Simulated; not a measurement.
**Bi2Te2PbS2 (R-3m): the gap under strain at three levels**

Wanted: gap changes of Bi2Te2PbS2 (R-3m) under several strains (per length; ions relaxed at each).

Calculated with an electronic-structure code; a semilocal functional, HSE06 and G0W0, plane waves, PAW.

## 1. Starting point

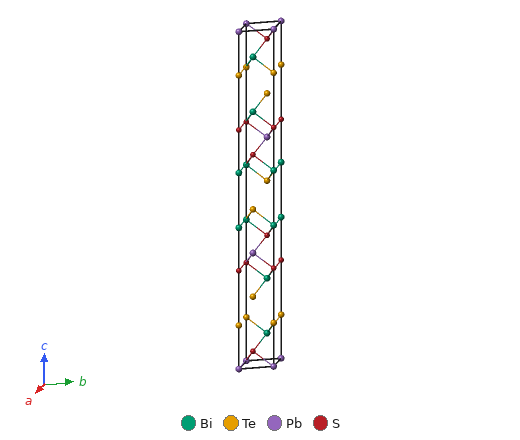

The starting structure, seen slightly off an axis (bismuth teal, tellurium orange, lead purple, sulfur red). This picture shows the conventional cell, with its axes. Bonds to atoms that aren't drawn are left out. Some periodic images of atoms are drawn too.

The start is a cell from the Crystallography Open Database. Spin-orbit coupling is left out unless a step names it.

## 2. Unstrained: relaxing the ions

A relaxation at this level of theory: leftover forces would pass straight into the levels.

This step: DFT, PBE, plane waves, PAW; PAW set soft_1.

Input file input.yaml:

```yaml
crystal:
  lattice:
    - [2.13505, 1.2326716922, 13.4709566667]
    - [-2.13505, 1.2326716922, 13.4709566667]
    - [0.0, -2.4653433845, 13.4709566667]
  atoms:
    - { symbol: Bi, position: [0.58139, 0.58139, 0.58139] }
    - { symbol: Bi, position: [0.41861, 0.41861, 0.41861] }
    - { symbol: Te, position: [0.87066, 0.87066, 0.87066] }
    - { symbol: Te, position: [0.12934, 0.12934, 0.12934] }
    - { symbol: Pb, position: [0.0, 0.0, 0.0] }
    - { symbol: S, position: [0.29134, 0.29134, 0.29134] }
    - { symbol: S, position: [0.70866, 0.70866, 0.70866] }
kpoints:
  mp_grid: { grid: [6, 6, 6] }
hamiltonian:
  xc: pbe
  pseudopotentials: { kind: paw, paw: { folder: soft_1 } }
scf:
  occupations: { method: fermi_dirac, width: 0.02 }
relax:
  f_tol: 0.01
output:
  write_density: true
  write_potential: true
  elf: true
  volumetric_format: npy
```

The run is started by

```
$ dft run input.yaml --threads 2 --pin off --max-ram 92160MiB --backend cuda --events-out ev --progress --plain --runs-dir out --devices 1 --max-vram 13GiB
```

Numbers of over 12 decimals in the logs are rounded to 6 here.

The program printed:

```text
basis.fft_grid_basis auto: the FFT boxes are laid along the combinations [[1, -1, 0], [0, 1, 0], [0, -1, 1]] of the cell's own vectors, 4.270, 13.695 and 4.270 Å long. The dense box has 30×96×30 points. Along the cell's own vectors, as sized, it would have 96×96×96, 10.24 times as many. Of the 12 symmetry operations that the crystal satisfies within crystal.symmetry.tolerance (time reversal apart; of a slab, those th [...]
GPUs: using 1 of 1 available (devices: 1).
Engine: dft, x86_64-unknown-linux-gnu
Pseudopotentials: kind: paw
Pseudopotential: Bi, paw, valence charge 15, recommended cutoff 420 eV (normal), soft_1/Bi.paw
Pseudopotential: Te, paw, valence charge 16, recommended cutoff 420 eV (normal), soft_1/Te.paw
Pseudopotential: Pb, paw, valence charge 14, recommended cutoff 420 eV (normal), soft_1/Pb.paw
Pseudopotential: S, paw, valence charge 6, recommended cutoff 420 eV (normal), soft_1/S.paw
Functional definition: PBE
  parameter kappa = 0.804
  parameter beta = 0.066725
  exchange = pbe_x(kappa = kappa, mu = beta*pi^2/3)
  correlation = pbe_c(beta = beta)
device memory: the entry about to start is reckoned to put 2.7 GiB on a device that reports 40.4 GiB free (of which the cap on the GPU budget leaves the run 13.0 GiB)
GPU FFT provider: cuFFT
GPU libraries: cuBLAS 13.8.2, cuFFT 12.4.0, cuSOLVER 12.3.4
Crystal: 7 atoms, lattice volume = 212.718 Å³
Basis set: ecut = 420 eV, 4143 PW (Γ), FFT grids on a1−a2, a2, −a2+a3, exchange–correlation on 60×192×60 points (8 copies of the dense FFT grid, shifted against one another)
Bands: 53, of which v1, the nominal top of the filled ones, is band 44 counted from 1 (43 counted from 0)
Symmetry: 12 space group operations
Space group: R-3m (ITA 166), of the structure as read, at distance tolerance 6.0e-5 Å
k-points: 32 of 216
Non-local potential: Bi, projectors of the file, l = 0: 2, l = 1: 2, l = 2: 2, l = 3: 1
Non-local potential: Te, projectors of the file, l = 0: 2, l = 1: 2, l = 2: 2, l = 3: 1
Non-local potential: Pb, projectors of the file, l = 0: 2, l = 1: 2, l = 2: 2, l = 3: 1
Non-local potential: S, projectors of the file, l = 0: 2, l = 1: 2, l = 2: 1
PAW form: soft (Blöchl's): semilocal exchange-correlation on the pseudo side does not see the compensation charge
PAW one-centre angular grid: Bi, 590 points (default); XC on 64 Gauss nodes
PAW one-centre angular grid: Te, 590 points (default); XC on 64 Gauss nodes
PAW one-centre angular grid: Pb, 590 points (default); XC on 64 Gauss nodes
PAW one-centre angular grid: S, 110 points (default); XC on 64 Gauss nodes
Initial density: superposition of atomic densities (chi_scale 0.1, normalization cell, long waves 71 % of neutral atoms (reshape's long-wave potential 1.71 eV rms, cloud 2.94 Å wide))
[...]
relax step   2: F+E_penalty+E_count = -52474.07055874 eV  Δ(F+E_penalty+E_count) = +1.179e-4 eV  max|allowed force component| = 4.848e-2 eV/Å  Δτ_max = 0.0099 Å  (6 SCF iters, dr2 threshold 1.02e-7 eV, rejected (line search))
[...]
relax step   5: F+E_penalty+E_count = -52474.07094260 eV  Δ(F+E_penalty+E_count) = -2.653e-4 eV  max|allowed force component| = 6.930e-4 eV/Å  Δτ_max = 0.0035 Å  (6 SCF iters, accepted)
device memory: the entry about to start is reckoned to put 3.1 GiB (of the 3.2 GiB reckoned in all, the device holds 0.1 GiB already) on a device that reports 44.9 GiB free (of which the cap on the GPU budget leaves the run 12.9 GiB)
NSCF: frozen V_eff on 32 k-points
[...]
SCF converged after 6 iterations
Free energy (F): -52474.070943 eV
Harris-Foulkes:  -52474.070943 eV  (|F-HF|=3.71e-9)
Internal energy: -52474.070942 eV  (E = F + TS)
E sigma→0 (E₀):  -52474.070942 eV
Entropy (-TS):   -0.000001 eV (-0.000 meV/atom)
Fermi energy:    8.575449 eV
--- Per-component energies (eV) ---
  E_band       = -822.155165
  E_kinetic    = 1348.308251
  E_local      = -7585.514634  (includes V_loc(G=0)·N_el)
  E_nonlocal   = 1322.695820
  E_hartree    = 3260.333362
  E_xc         = -933.116564
  E_vxc        = -770.250533  (∫ρ·V_xc dr)
  E_paw        = -42271.651479  (= ΣΔE_a)
  E_vpaw       = -1658.061495  (= ΣTr[D̂ρ^β])
  E_aug_tail   = 0.000586  (compensation charges beyond the density's cutoff)
  E_ewald      = -7615.126283
  E_smearing   = -0.000001  (= −TS)
  E_closure    = 0.000000  (closes the sum)
  Σ components = -52474.070943   (vs F -52474.070943, Δ=0.00e0)
--- Forces (eV/Å), atoms counted from 1 ---
  atom   1  Bi     0.00000000    -0.00000000     0.00064409
  atom   2  Bi     0.00000000     0.00000000    -0.00064409
  atom   3  Te    -0.00000000    -0.00000000     0.00055877
  atom   4  Te    -0.00000000     0.00000000    -0.00055877
  atom   5  Pb     0.00000000     0.00000000     0.00000000
  atom   6  S     -0.00000000     0.00000000    -0.00069303
  atom   7  S     -0.00000000    -0.00000000     0.00069303
  max |Σ_I F_I| component: 4.63e-18 eV/Å
--- Band table (eV; the first three rows and the last of 32) ---
  k-point 0: bands = [... 40 lower, 7.5325, 7.5447, 7.5447, 7.9715, 9.2265, 9.7050, 9.9976, 9.9976, ... 5 higher]
  k-point 1: bands = [... 40 lower, 7.1639, 7.4617, 7.6368, 8.0646, 9.4035, 10.1415, 10.2072, 10.5916, ... 5 higher]
  k-point 2: bands = [... 40 lower, 6.9523, 7.0717, 7.1532, 7.6262, 9.8600, 10.2976, 10.6141, 11.0068, ... 5 higher]
  k-point 31: bands = [... 40 lower, 7.3696, 7.6034, 7.6034, 8.4055, 8.7454, 9.7833, 9.7833, 9.9534, ... 5 higher]
--- Relaxed structure (5 steps of the walk, 3 accepted, 0 SCFs on fresh bases) ---
  F+E_penalty+E_count = -52474.07094260 eV   max|allowed force component| = 6.930e-4 eV/Å
  atoms:
    - { symbol: Bi, position: [0.581477, 0.581477, 0.581477] }
    - { symbol: Bi, position: [0.418523, 0.418523, 0.418523] }
    - { symbol: Te, position: [0.870597, 0.870597, 0.870597] }
    - { symbol: Te, position: [0.129403, 0.129403, 0.129403] }
    - { symbol: Pb, position: [0, 0, 0] }
    - { symbol: S, position: [0.291416, 0.291416, 0.291416] }
    - { symbol: S, position: [0.708584, 0.708584, 0.708584] }
```

Wall time 23 s (1 × NVIDIA H100 80GB HBM3 (shared by 6 runs) with 2 threads of AMD EPYC 7R13 (Zen 3), shared host); peak memory 1.1 GiB; 35 s of CPU time.

No atom moved by 0.005 Å in the relaxation.

## 3. Unstrained: PBE

Input file input.yaml:

```yaml
crystal:
  lattice:
    - [2.13505, 1.2326716922, 13.4709566667]
    - [-2.13505, 1.2326716922, 13.4709566667]
    - [0.0, -2.4653433845, 13.4709566667]
  atoms:
    - { symbol: Bi, position: [0.5814770146, 0.5814770146, 0.5814770146] }
    - { symbol: Bi, position: [0.4185229854, 0.4185229854, 0.4185229854] }
    - { symbol: Te, position: [0.8705969338, 0.8705969338, 0.8705969338] }
    - { symbol: Te, position: [0.1294030662, 0.1294030662, 0.1294030662] }
    - { symbol: Pb, position: [0.0, 0.0, 0.0] }
    - { symbol: S, position: [0.2914158069, 0.2914158069, 0.2914158069] }
    - { symbol: S, position: [0.7085841931, 0.7085841931, 0.7085841931] }
kpoints:
  mp_grid: { grid: [6, 6, 6] }
  band_path:
    path:
      - [0.0, 0.0, 0.0]
      - [0.5, 0.5, 0.5]
      - [0.82775112, 0.17224888, 0.5]
      - [0.5, -0.17224888, 0.17224888]
      - [0.5, 0.0, 0.0]
      - [0.33612444, -0.33612444, 0.0]
      - [0.66387556, 0.0, 0.33612444]
      - [0.5, 0.0, 0.5]
    npoints: 1
hamiltonian:
  xc: pbe
  pseudopotentials: { kind: paw, paw: { folder: soft_1 } }
scf:
  occupations: { method: fermi_dirac, width: 0.02 }
  n_extra_bands: 6
output:
  eigenvalues: true
  forces: true
  stress: true
```

The program printed:

```text
[...]
GPUs: using 1 of 1 available (devices: 1).
[...]
GPU FFT provider: cuFFT
GPU libraries: cuBLAS 13.8.2, cuFFT 12.4.0, cuSOLVER 12.3.4
Crystal: 7 atoms, lattice volume = 212.718 Å³
Basis set: ecut = 420 eV, 4143 PW (Γ), FFT grids on a1−a3, a2−a3, a3, exchange–correlation on 60×60×192 points (8 copies of the dense FFT grid, shifted against one another)
Bands: 50, of which v1, the nominal top of the filled ones, is band 44 counted from 1 (43 counted from 0)
Symmetry: 12 space group operations
[...]
k-points: 32 of 216
[...]
GPU buffer pool allocated for 86400 grid points (all kernels)
[...]
SCF iter   1: F=—  HF=-52475.866521 eV  |F-HF|=—  |Δ(HF+E_count)|=         —  Δρ=2.56e-2  dr2=1.54e1  ethr=3.10e-3  ⟨swp⟩=8.9  Hψ=6932  notcnv=0
[...]
SCF iter   9: F=-52474.070943 eV  HF=-52474.070943 eV  |F-HF|=2.33e-8  |Δ(HF+E_count)|=   1.19e-7  Δρ=2.04e-6  dr2=1.58e-8  ethr=1.14e-10  ⟨swp⟩=13.2  Hψ=7888  notcnv=0
SCF 1 converged in 9 iterations: F = -52474.070943 eV  dr2 = 1.58e-8
[...]
NSCF: frozen V_eff on 8 k-points
SCF converged after 9 iterations
Free energy (F): -52474.070943 eV
[...]
Internal energy: -52474.070942 eV  (E = F + TS)
E sigma→0 (E₀):  -52474.070942 eV
Entropy (-TS):   -0.000001 eV (-0.000 meV/atom)
Fermi energy:    8.575446 eV
[...]
--- Forces (eV/Å), atoms counted from 1 ---
  atom   1  Bi     0.00000000    -0.00000000     0.00065518
  atom   2  Bi     0.00000000     0.00000000    -0.00065518
  atom   3  Te    -0.00000000    -0.00000000     0.00058284
  atom   4  Te     0.00000000     0.00000000    -0.00058284
  atom   5  Pb     0.00000000     0.00000000     0.00000000
  atom   6  S      0.00000000     0.00000000    -0.00070750
  atom   7  S      0.00000000    -0.00000000     0.00070750
  max |Σ_I F_I| component: 1.16e-18 eV/Å
--- Stress (GPa, compression-positive) ---
        0.870500       0.000000       0.000000
        0.000000       0.870500      -0.000000
        0.000000      -0.000000       1.042222
  P = ⅓ Tr σ = 0.9277 GPa (9.277 kbar)
--- Band table (eV; the first three rows and the last of 32) ---
  k-point 0: bands = [... 40 lower, 7.5325, 7.5447, 7.5447, 7.9715, 9.2265, 9.7050, 9.9976, 9.9976, ... 2 higher]
  k-point 1: bands = [... 40 lower, 7.1639, 7.4617, 7.6368, 8.0646, 9.4035, 10.1415, 10.2072, 10.5916, ... 2 higher]
  k-point 2: bands = [... 40 lower, 6.9523, 7.0717, 7.1532, 7.6262, 9.8600, 10.2976, 10.6141, 11.0068, ... 2 higher]
  k-point 31: bands = [... 40 lower, 7.3696, 7.6034, 7.6034, 8.4055, 8.7454, 9.7833, 9.7833, 9.9534, ... 2 higher]
```

The job ended after 8 s (1 × NVIDIA H100 80GB HBM3 (shared by 6 runs) with 2 threads; peak memory 0.97 GiB).

Numbers from this step:

| Item | Value |
| --- | --- |
| pressure | 0.9277 GPa |
| gap | 0.3399 eV |
| valence top at | T |
| conduction bottom at | T |
| least direct gap | 0.3399 eV |

The gap is direct, at (0.500, 0.500, 0.500).

## 4. Unstrained: G0W0

G0W0 replaces the xc potential by the self-energy, built once from these orbitals. Only a window of levels is corrected, while the sums run over the empty bands that the input names. This step takes PAW set soft_1 files.

This step: G0W0 on PBE, plane waves, PAW; PAW set soft_1.

input.yaml, the sections that differ from step 3:

```yaml
kpoints:
  mp_grid: { grid: [4, 4, 4] }
scf:
  occupations: { method: fixed }
gw:
  n_empty_bands: 800
  ecut_chi: 140
  qp_bands: [v2, c2]
  qp_kpoints: band_edges
  screening: { model: contour_deformation }
# crystal, hamiltonian: as in step 3
# output: removed
```

The program printed:

```text
GPUs: using 1 of 1 available (devices: 1).
[...]
GPU FFT provider: cuFFT
GPU libraries: cuBLAS 13.8.2, cuFFT 12.4.0, cuSOLVER 12.3.4
Crystal: 7 atoms, lattice volume = 212.718 Å³
Basis set: ecut = 420 eV, 4143 PW (Γ)
Bands: 53, of which v1, the nominal top of the filled ones, is band 44 counted from 1 (43 counted from 0)
Symmetry: 12 space group operations
[...]
k-points: 13 of 64
[...]
GPU buffer pool allocated for 884736 grid points (all kernels)
[...]
SCF iter   1: F=—  HF=-52475.895299 eV  |F-HF|=—  |Δ(HF+E_count)|=         —  Δρ=2.56e-2  dr2=1.58e1  ethr=3.10e-3  ⟨swp⟩=5.0  Hψ=2345  notcnv=0  defer=50
[...]
SCF iter   9: F=-52474.077656 eV  HF=-52474.077656 eV  |F-HF|=8.36e-8  |Δ(HF+E_count)|=   1.35e-6  Δρ=5.13e-6  dr2=7.49e-8  ethr=1.14e-10  ⟨swp⟩=11.6  Hψ=3718  notcnv=0
SCF 1 converged in 9 iterations: F = -52474.077656 eV  dr2 = 7.49e-8
[...]
G₀W₀ screening: q 1/13
[... further progress lines ...]
[...]
SCF converged after 9 iterations
Free energy (F): -52474.077656 eV
[...]
Internal energy: -52474.077656 eV  (E = F + TS)
E sigma→0 (E₀):  -52474.077656 eV
Fermi energy:    8.404101 eV
[...]
--- Band table (eV; the first three rows and the last of 13) ---
  k-point 0: bands = [... 40 lower, 7.5288, 7.5515, 7.5515, 7.9683, 9.2303, 9.7043, 9.9989, 9.9989, ... 5 higher]
  k-point 1: bands = [... 40 lower, 7.0584, 7.2616, 7.5450, 7.8505, 9.7122, 10.0488, 10.4086, 10.9397, ... 5 higher]
  k-point 2: bands = [... 40 lower, 6.8593, 6.9345, 6.9979, 7.5899, 9.7426, 10.2473, 10.4528, 10.7401, ... 5 higher]
  k-point 12: bands = [... 40 lower, 7.3760, 7.6100, 7.6100, 8.4041, 8.7452, 9.7848, 9.7848, 9.9563, ... 5 higher]
--- G₀W₀: contour deformation, 8 samples at zero and on the imaginary axis and 1 off it, 64 q-points, 800 empty bands' worth ---
  eigenvalues of the whole cell's RPA ε∞ on this k-mesh (on a slab, of 1 + 4πα/V) = 20.2305, 20.2305, 30.0838; static W/v taken at q = 0 is 0.110320
  gw.qp_kpoints: band_edges: 9 of 13 stored k-points solved, in 1 pass; an edge of the gap read off the rows below is read off those points alone
    valence top: of the k-points left out ik 3 came nearest to being solved in a further pass, in band 44 (counted from 1, as in the quasiparticle table): it holds the edge there only if its correction is more favourable than any solved in that band by at least 0.629 eV; those differ by 0.034 eV
    conduction bottom: of the k-points left out ik 9 came nearest to being solved in a further pass, in band 45 (counted from 1, as in the quasiparticle table): it holds the edge there only if its correction is more favourable than any solved in that band by at least 0.798 eV; those differ by 0.085 eV
  `?` marks the rows in doubt; gw_qp.tsv's column doubts and the gw_qp event give each row's grounds
    ik  band        ε_KS         Σx   Σc(E_QP)       V_xc       Z   E_QP_lin       E_QP  E_QP is
     0    43      7.5515   -15.5680     1.1473   -13.9462  0.7520     7.0499     7.0769  root
     0    44      7.9683   -14.0374     0.1425   -13.4903  0.7560     7.5806     7.5636  root
     0    45      9.2303   -10.1342    -3.0061   -12.9950  0.7560     9.0865     9.0851  root
     0    46      9.7043   -10.0366    -3.4256   -13.3921  0.8040     9.6335     9.6341  root
     1    43      7.5450   -15.6022     0.9593   -14.2061  0.7469     7.1072     7.1082  root
     1    44      7.8505   -15.6764     0.7264   -14.5300  0.7473     7.4400     7.4305  root
     1    45      9.7122   -10.1027    -3.2378   -13.2664  0.7673     9.6380     9.6381  root
     1    46     10.0488    -9.7105    -3.3986   -13.0453  0.7656     9.9847     9.9849  root
[...]
7    44      8.1669   -14.2145    -0.1470   -13.9631  0.7630     7.7959     7.7685  root ?
[...]
12    43      7.6100   -15.7595     1.1732   -14.1084  0.7522     7.1053     7.1320  root
    12    44      8.4041   -15.1493    -0.0800   -14.8134  0.7710     8.0014     7.9882  root
    12    45      8.7452    -9.4867    -2.7835   -12.1479  0.7938     8.6225     8.6230  root
    12    46      9.7848    -9.5474    -3.3318   -12.8377  0.7756     9.7433     9.7434  root
```

Run time: 2.2 min. Hardware: 1 × NVIDIA H100 80GB HBM3 (shared by 6 runs) with 2 threads; peak memory 3.5 GiB; 3.6 min of CPU time.

This step gave:

```
bands summed                                 : 844
RPA ε∞ on this mesh (eigenvalues)            : 20.23, 20.23, 30.08
plane waves in the screening matrix          : 793
q-points in the mesh                         : 64
G0W0 gap on the mesh                         : 0.6348 eV
k of the valence top                         : -0.5, -0.5, -0.5
k of the conduction bottom                   : -0.5, -0.5, -0.5
starting gap on the mesh                     : 0.3411 eV
Z at the valence top                         : 0.7710
Z at the conduction bottom                   : 0.7938
least direct G0W0 gap on the computed points : 0.6348 eV
```

The gap on the mesh goes from 0.34 eV to 0.63 eV, a correction of +0.29 eV. Between the two edge states, bare exchange in place of the xc potential would open the gap by 3.00 eV, and correlation takes back 2.70 eV.

## 5. Unstrained: HSE06

HSE06 mixes in a quarter of exact exchange at short range. Exchange couples all pairs of k points, which makes a full band path dear, so levels are read on the mesh and at chosen points.

This step: DFT, HSE06, plane waves, PAW; PAW set soft_1.

Changes to input.yaml since step 4:

```diff
@@ -15,4 +15,15 @@
   mp_grid: { grid: [4, 4, 4] }
+  band_path:
+    path:
+      - [0.0, 0.0, 0.0]
+      - [0.5, 0.5, 0.5]
+      - [0.82775112, 0.17224888, 0.5]
+      - [0.5, -0.17224888, 0.17224888]
+      - [0.5, 0.0, 0.0]
+      - [0.33612444, -0.33612444, 0.0]
+      - [0.66387556, 0.0, 0.33612444]
+      - [0.5, 0.0, 0.5]
+    npoints: 1
 hamiltonian:
-  xc: pbe
+  xc: hse06
   pseudopotentials: { kind: paw, paw: { folder: soft_1 } }
@@ -20,7 +31,4 @@
   occupations: { method: fixed }
-gw:
-  n_empty_bands: 800
-  ecut_chi: 140
-  qp_bands: [v2, c2]
-  qp_kpoints: band_edges
-  screening: { model: contour_deformation }
+  n_extra_bands: 6
+output:
+  eigenvalues: true
```

The program printed:

```text
[...]
GPUs: using 1 of 1 available (devices: 1).
[...]
davidson cushion auto → on  (no smearing: the cushion is to keep the highest requested band from converging to the state above it; pin scf.eigensolver.cushion to override)
[...]
GPU FFT provider: cuFFT
GPU libraries: cuBLAS 13.8.2, cuFFT 12.4.0, cuSOLVER 12.3.4
Crystal: 7 atoms, lattice volume = 212.718 Å³
Basis set: ecut = 420 eV, 4143 PW (Γ), FFT grids on a1−a3, a2−a3, a3
Bands: 50, of which v1, the nominal top of the filled ones, is band 44 counted from 1 (43 counted from 0)
Symmetry: 12 space group operations
[...]
k-points: 13 of 64
[...]
GPU buffer pool allocated for 86400 grid points (all kernels)
[...]
SCF iter   1: F=—  HF=-52475.698183 eV  |F-HF|=—  |Δ(HF+E_count)|=         —  Δρ=2.54e-2  dr2=1.55e1  ethr=1.00e-1  ⟨swp⟩=4.1  Hψ=1790  notcnv=0
[...]
hybrid outer 2: dexx = +1.216e-6 eV, tail = 4.92e-8 eV, Δε = 1.82e-3 eV (about 6.13e-5 eV left of the loop's levels)
[...]
hybrid SCF converged: 2 outer / 12 inner (+12 warm-up), last move |dexx| = 1.22e-6 eV, tail = 4.92e-8 eV
Stability not checked: this state was not tested for a lower state beside it, because the functional holds exact exchange (a hybrid, or Hartree-Fock), whose exchange loop this test does not read (fock_operator; see scf.lower_state_search)
Free energy (F): -52494.445595 eV
Frozen-core exchange: fock
[...]
Internal energy: -52494.445595 eV  (E = F + TS)
E sigma→0 (E₀):  -52494.445595 eV
Fermi energy:    8.124895 eV
[...]
--- Band table (eV; the first three rows and the last of 13) ---
  k-point 0: bands = [... 40 lower, 7.1097, 7.1097, 7.2000, 7.7269, 9.2976, 9.8519, 10.1427, 10.1427, ... 2 higher]
  k-point 1: bands = [... 40 lower, 6.5423, 6.7729, 7.1538, 7.5059, 9.8537, 10.2094, 10.5843, 11.1941, ... 2 higher]
  k-point 2: bands = [... 40 lower, 6.3191, 6.3804, 6.5905, 7.2247, 9.8851, 10.4157, 10.6485, 10.9514, ... 2 higher]
  k-point 12: bands = [... 40 lower, 6.9143, 7.1611, 7.1611, 8.1249, 8.8611, 9.9108, 9.9108, 10.1212, ... 2 higher]
```

Wall time 67 s (1 × NVIDIA H100 80GB HBM3 (shared by 6 runs) with 2 threads); peak memory 2.1 GiB; 93 s of CPU time.

This step gave:

| Property | Result |
| --- | --- |
| gap | 0.7363 eV |
| valence top at | T |
| conduction bottom at | T |
| least direct gap | 0.7363 eV |
| exact-exchange fraction | 0.25 |

The gap stands +0.40 eV against PBE.

[end of part 1 of 4]

[Paths, hosts, dates, memory and timing lines, banners, echoed tables and standing remarks are left out of the program output.]

[Logs are printed without paths, hosts, clocks, repeated set-up lines and the standing remarks that a program may print on its own settings, such as how far it seeks lower states.]

[Runs of the session that timed out or met a known fault of the program may be left out.]

[Cells called generated may have been cut or substituted from an entry of the Crystallography Open Database or the Materials Project.]

[Hosts, paths, dates, database ids (printed as entryN), source tags and the programs' standing remarks are cut or masked in the printed files.]
